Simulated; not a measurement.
# GeH4+ (doublet): correlated methods under varied settings at scale of all distances = 1.508

What do other methods and options give for GeH4+ (doublet) at this geometry, and how long do they take?

The runs use an electronic-structure code, Gaussian basis; the settings change from run to run.

13 further runs of the same task are left out: 10 that didn't finish, 3 set aside as unsound or not needed.

## 1. What is computed

The geometry derives from a PBE0/def2-TZVP stationary point (not a proven minimum). All distances are scaled together. No spin-orbit coupling is included. The filled d shell of Ge may be among the frozen orbitals whatever the setting's name suggests; the logs give the count.

5 atoms, charge 1, spin multiplicity 2.

Atoms are counted from 1 here; the program's logs count them from 0.

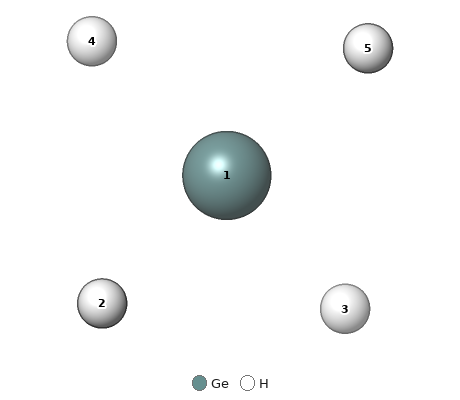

The structure; germanium teal, hydrogen white; atoms are numbered from 1 in the order of the file.

## 2. CCSD(T) on ROHF/STO-3G

in.yaml reads:

```yaml
crystal:
  periodic: [false, false, false]
  atoms:
    - {symbol: Ge, position_ang: [0.000000, 0.000000, 0.000000]}
    - {symbol: H, position_ang: [0.846445, 1.559159, 1.557147]}
    - {symbol: H, position_ang: [-0.859353, -1.552772, 1.556459]}
    - {symbol: H, position_ang: [-0.843309, 1.554473, -1.563521]}
    - {symbol: H, position_ang: [0.856217, -1.560860, -1.550085]}
basis:
  gaussian: {orbitals: STO-3G}
total_charge: 1
magnetization: {spin_polarized: false, initial_magnetization: 1}
correlation: {method: ccsd_t, electrons: outside_noble_gas, diis_vectors: 2}
```

Started as:

```sh
$ dft run in.yaml --threads 1 --pin off --events-out ev --progress --plain --max-ram 2393MiB
```

The log of the run, shortened:

```text
Functional definition: HF
  name "HF"
  cite "Fock, Z. Phys. 61, 126 (1930) doi:10.1007/BF01340294"
  parent pbe
[...]
220 factors; integrals over basis functions are off by at most 2.3e-5 eV
[...]
mean field -55871.83932793 eV, -2053.2522240084 hartree, gradient 5.5e-7 eV, S^2 0.750000; 6 other end points of the search recorded, 0 dependent functions left out
[...]
determinant -55871.83932793 eV, -2053.2522240084 hartree, with singles and doubles -55877.14974256 eV, -2053.4473781467 hartree
determinant -55870.91497283 eV, -2053.2182545852 hartree, with singles and doubles -55877.21844680 eV, -2053.4499029810 hartree
determinant -55870.78039326 eV, -2053.2133088773 hartree, with singles and doubles -55877.17250375 eV, -2053.4482146050 hartree
determinant -55869.81195382 eV, -2053.1777193841 hartree, with singles and doubles -55876.74142753 eV, -2053.4323728460 hartree
determinant -55871.83932793 eV, -2053.2522240084 hartree, with singles and doubles -55877.20997548 eV, -2053.4495916657 hartree
determinant -55870.91497283 eV, -2053.2182545852 hartree, with singles and doubles -55877.22300551 eV, -2053.4500705102 hartree
determinant -55870.78039326 eV, -2053.2133088773 hartree, with singles and doubles -55877.19613413 eV, -2053.4490830053 hartree
determinant -55869.81195382 eV, -2053.1777193841 hartree, with singles and doubles -55876.91290556 eV, -2053.4386745474 hartree
[...]
unrestricted determinant -55875.55678475 eV, -2053.3888380268 hartree, S^2 2.3564
14 core orbitals not correlated: weight in the atoms' cores, before any rotation towards them, 0.999 or more for the frozen orbitals, at most 0.001 for the correlated occupied ones
reference -55870.78039326 eV, -2053.2133088773 hartree; 4, 3 occupied and 4, 5 virtual orbitals, 220 factors
second order -3.45188118 eV of doubles, -0.25054151 eV of singles
cycle   1  -5.18066369 eV  change    -1.5e0 eV  update   1.9e-1
[...]
cycle  27  -6.41574174 eV  change   -4.5e-6 eV  update   2.6e-6
perturbative correction -0.52528283 eV, -0.0193037878 hartree
WARN: the results are in doubt because among natural orbitals full CI differs from the method by -0.195 eV
Total energy: -55877.72141783 eV, -2053.4683868252 hartree
In doubt: among natural orbitals full CI differs from the method by -0.195 eV
```

Wall time 1.4 s (1 thread of Arm Neoverse V2, shared host).

From the report: correlation -6.9410 eV; T1 0.069; largest double amplitude 0.26. Mind the lines of doubt at the end of the log.

## 3. CCSD on ROHF/6-31G

Changes to in.yaml since step 2:

```diff
@@ -9,5 +9,6 @@
 basis:
-  gaussian: {orbitals: STO-3G}
+  gaussian: {orbitals: 6-31G}
 total_charge: 1
 magnetization: {spin_polarized: false, initial_magnetization: 1}
-correlation: {method: ccsd_t, electrons: outside_noble_gas, diis_vectors: 2}
+correlation: {method: ccsd, electrons: outside_noble_gas}
+output: {forces: true}
```

Launched as before.

The log of the run, shortened:

```text
Functional definition: HF
  name "HF"
  cite "Fock, Z. Phys. 61, 126 (1930) doi:10.1007/BF01340294"
  parent pbe
[...]
386 factors; integrals over basis functions are off by at most 4.4e-4 eV
[...]
mean field -56508.46662899 eV, -2076.6478458011 hartree, gradient 1.2e-6 eV, S^2 0.750000; 9 other end points of the search recorded, 0 dependent functions left out
[...]
determinant -56508.46662899 eV, -2076.6478458011 hartree, with singles and doubles -56512.71535397 eV, -2076.8039835640 hartree
determinant -56507.81921244 eV, -2076.6240536815 hartree, with singles and doubles -56512.77373096 eV, -2076.8061288788 hartree
determinant -56507.74139335 eV, -2076.6211938826 hartree, with singles and doubles -56512.77047902 eV, -2076.8060093722 hartree
determinant -56506.93562801 eV, -2076.5915825529 hartree, with singles and doubles -56512.42902710 eV, -2076.7934612457 hartree
[...]
reference -56507.74139335 eV, -2076.6211938826 hartree; 4, 3 occupied and 19, 20 virtual orbitals, 386 factors
second order -2.89067487 eV of doubles, -0.15860138 eV of singles
cycle   1  -5.03097571 eV  change   -2.2e-6 eV  update   2.7e-6
[...]
cycle   4  -5.03097654 eV  change    9.7e-7 eV  update   4.1e-7
WARN: the results are in doubt because among natural orbitals full CI differs from the method by -0.447 eV
[...]
Total energy: -56512.77236988 eV, -2076.8060788602 hartree
Atom 0 at     0.000000     0.000000     0.000000 Å, force    -0.000003     0.000000     0.000001 eV/Å
Atom 1 at     0.846445     1.559159     1.557147 Å, force    -0.506195    -1.032062    -1.030452 eV/Å
Atom 2 at    -0.859353    -1.552772     1.556459 Å, force     0.514740     1.027834    -1.030445 eV/Å
Atom 3 at    -0.843309     1.554473    -1.563521 Å, force     0.504121    -1.028852     1.034671 eV/Å
Atom 4 at     0.856217    -1.560860    -1.550085 Å, force    -0.512663     1.033079     1.026226 eV/Å
Dipole moment:    -0.000001    -0.000000    -0.000000 e Å
In doubt: among natural orbitals full CI differs from the method by -0.447 eV
```

Wall time 4.8 s (1 thread of Arm Neoverse V2, shared host).

From the report: correlation -5.0310 eV; T1 0.065; largest double amplitude 0.26. The program marks this result as in doubt; its last lines say why.

## 4. CCSDT(Q) on ROHF/6-31G*

Changes to in.yaml since step 3:

```diff
@@ -9,6 +9,7 @@
 basis:
-  gaussian: {orbitals: 6-31G}
+  gaussian: {orbitals: "6-31G*"}
 total_charge: 1
 magnetization: {spin_polarized: false, initial_magnetization: 1}
-correlation: {method: ccsd, electrons: outside_noble_gas}
-output: {forces: true}
+correlation: {method: ccsdt_q, electrons: outside_noble_gas}
+accuracy: high
+scf: {lower_state_search: light}
```

The command is unchanged.

The log of the run, shortened:

```text
Functional definition: HF
  name "HF"
  cite "Fock, Z. Phys. 61, 126 (1930) doi:10.1007/BF01340294"
  parent pbe
[...]
790 factors; integrals over basis functions are off by at most 2.9e-9 eV
[...]
mean field -56509.85596182 eV, -2076.6989028408 hartree, gradient 7.1e-8 eV, S^2 0.750000; 13 other end points of the search recorded, 0 dependent functions left out
[...]
determinant -56509.85596182 eV, -2076.6989028408 hartree, with singles and doubles -56514.52166944 eV, -2076.8703644333 hartree
determinant -56509.21699800 eV, -2076.6754213536 hartree, with singles and doubles -56514.57437244 eV, -2076.8723012328 hartree
determinant -56509.12465579 eV, -2076.6720278399 hartree, with singles and doubles -56514.54938660 eV, -2076.8713830200 hartree
determinant -56508.38794637 eV, -2076.6449542679 hartree, with singles and doubles -56514.24156202 eV, -2076.8600706756 hartree
[...]
determinant -56509.12465579 eV, -2076.6720278399 hartree, with singles and doubles -56514.55311472 eV, -2076.8715200259 hartree
determinant -56508.38794637 eV, -2076.6449542679 hartree, with singles and doubles -56514.31946265 eV, -2076.8629334707 hartree
determinant -56508.38794624 eV, -2076.6449542631 hartree, with singles and doubles -56514.31945790 eV, -2076.8629332962 hartree
unrestricted determinant -56512.29385076 eV, -2076.7884936069 hartree, S^2 2.2008
14 core orbitals not correlated: weight in the atoms' cores, before any rotation towards them, 1.000 or more for the frozen orbitals, at most 0.000 for the correlated occupied ones
reference -56509.12465579 eV, -2076.6720278399 hartree; 4, 3 occupied and 25, 26 virtual orbitals, 790 factors
second order -3.40100204 eV of doubles, -0.15103228 eV of singles
cycle   1  -4.47350680 eV  change   -9.1e-1 eV  update   1.6e-1
[...]
cycle  39  -5.99582734 eV  change   2.6e-10 eV  update  1.3e-10
perturbative correction -0.04811573 eV, -0.0017682205 hartree
Total energy: -56515.16859886 eV, -2076.8941386511 hartree
```

Run time: 16 s. Hardware: 1 thread of Arm Neoverse V2, shared host.

From the report: correlation -6.0439 eV; T1 0.063; largest double amplitude 0.30.

## 5. CASSCF(1,10)/6-31G

Changes to in.yaml since step 4:

```diff
@@ -9,7 +9,5 @@
 basis:
-  gaussian: {orbitals: "6-31G*"}
+  gaussian: {orbitals: 6-31G}
 total_charge: 1
 magnetization: {spin_polarized: false, initial_magnetization: 1}
-correlation: {method: ccsdt_q, electrons: outside_noble_gas}
-accuracy: high
-scf: {lower_state_search: light}
+correlation: {active_space: {window: {electrons: 1, orbitals: 10}, states: [{multiplicity: 2, weights: [1, 1, 0.5, 0.5]}]}}
```

The command is unchanged.

The log of the run, shortened:

```text
Functional definition: HF
  name "HF"
  cite "Fock, Z. Phys. 61, 126 (1930) doi:10.1007/BF01340294"
  parent pbe
[...]
620 factors; integrals over basis functions are off by at most 1.2e-7 eV
[...]
mean field -56508.46645484 eV, -2076.6478394010 hartree, gradient 3.0e-6 eV, S^2 0.750000; 7 other end points of the search recorded, 0 dependent functions left out
reference -56508.46645484 eV, -2076.6478394010 hartree; 18, 17 occupied and 19, 20 virtual orbitals, 620 factors
state -56507.72146064 eV, -2076.6204613693 hartree
state -56505.22845534 eV, -2076.5288451144 hartree
state -56503.27511968 eV, -2076.4570613529 hartree
state -56501.29528635 eV, -2076.3843038199 hartree
Total energy: -56505.07837300 eV, -2076.5233296901 hartree
```

Run time: 6 s. Hardware: 1 thread of Arm Neoverse V2, shared host.

From the report: 10 determinants; active occupations (of the averaged states) 0.33, 0.33, 0.17, 0.17, 0.00, 0.00, 0.00, 0.00, 0.00, 0.00.

## 6. CASSCF(3,10)/def2-SVP

Changes to in.yaml since step 5:

```diff
@@ -9,5 +9,7 @@
 basis:
-  gaussian: {orbitals: 6-31G}
+  gaussian: {orbitals: def2-SVP, fitting: {mean_field: def2-universal-jkfit}}
 total_charge: 1
 magnetization: {spin_polarized: false, initial_magnetization: 1}
-correlation: {active_space: {window: {electrons: 1, orbitals: 10}, states: [{multiplicity: 2, weights: [1, 1, 0.5, 0.5]}]}}
+correlation: {active_space: {window: {electrons: 3, orbitals: 10}}}
+accuracy: high
+output: {forces: true}
```

The command is unchanged.

The log of the run, shortened:

```text
Functional definition: HF
  name "HF"
  cite "Fock, Z. Phys. 61, 126 (1930) doi:10.1007/BF01340294"
  parent pbe
[...]
338 factors; integrals over basis functions are off by at most 5.7e-1 eV
[...]
mean field -56510.62710412 eV, -2076.7272417978 hartree, gradient 9.2e-9 eV, S^2 0.750000; 11 other end points of the search recorded, 0 dependent functions left out
reference -56510.62710412 eV, -2076.7272417978 hartree; 18, 17 occupied and 34, 35 virtual orbitals, 338 factors
state -56512.18281821 eV, -2076.7844132360 hartree
[...]
WARN: the results are in doubt because the forces break the atoms' symmetry
Total energy: -56512.18281821 eV, -2076.7844132360 hartree
Atom 0 at     0.000000     0.000000     0.000000 Å, force    -0.009183    -3.677966     0.011440 eV/Å
Atom 1 at     0.846445     1.559159     1.557147 Å, force    -0.315383    -0.438806    -0.824627 eV/Å
Atom 2 at    -0.859353    -1.552772     1.556459 Å, force     0.943576     2.278620    -1.951464 eV/Å
Atom 3 at    -0.843309     1.554473    -1.563521 Å, force     0.314179    -0.437636     0.831584 eV/Å
Atom 4 at     0.856217    -1.560860    -1.550085 Å, force    -0.933189     2.275788     1.933067 eV/Å
Dipole moment:     0.002158     0.142303    -0.002547 e Å
In doubt: the forces break the atoms' symmetry
```

Wall time 15 s (1 thread of Arm Neoverse V2, shared host).

From the report: 450 determinants; active occupations 1.71, 1.00, 0.27, 0.01, 0.00, 0.00, 0.00, 0.00, 0.00, 0.00. The program marks this result as in doubt; its last lines say why.

(Continued in part 2 of 2.)
